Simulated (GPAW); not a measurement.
# The Ru L₃ absorption edge of NbRu: what the core hole does

NbRu, cubic, space group Pm3̄m (No. 221), a = 3.184 Å. Nearest to the absorbing atom are eight Nb at 2.76 Å and six Ru at 3.18 Å. The Ru L₃ edge was computed with LDA in GPAW, from dipole transitions into the empty bands. The lines are broadened by a Gaussian of 2 eV full width that widens to 3.5 eV at 25 eV.

Both curves are for the same site and scaled to the same mean over the first 20 eV, so a change of the whole doesn't show. Each counts energy from its own Fermi level.

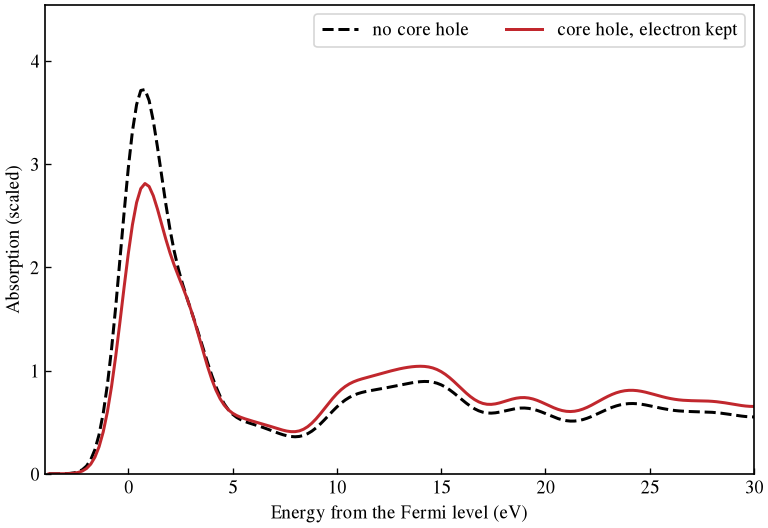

With the hole, the first 6 eV of the scaled curve hold 14 % less weight than without it. Point by point the curves differ by up to 26 % of the greatest height. In a metal the hole can pull levels below the Fermi level, where they fill and no longer absorb. A strong maximum stays near 0.8 eV and shrinks to 75 % of its height. The L₂ edge, which follows at higher energy, isn't included. With holes 7.1 Å apart the shape may not be converged with the size of the cell.

Run times and hardware (GPAW, LDA, NbRu, cutoff 430 eV), all on 4 MPI ranks of Arm Neoverse V2, shared host:

| run | atoms | k-mesh | spectrum's k-mesh | empty bands | core hole | wall time |
| --- | --- | --- | --- | --- | --- | --- |
| SCF | 2 | 8×8×8 | – | – | – | 5.4 s |
| core-level spectrum | 2 | 11×11×11 | 8×8×8 | 33 | – | 12 s |
| core-level spectrum | 18 | 4×4×4 | 4×4×4 | 265 | XCH | 23 min |
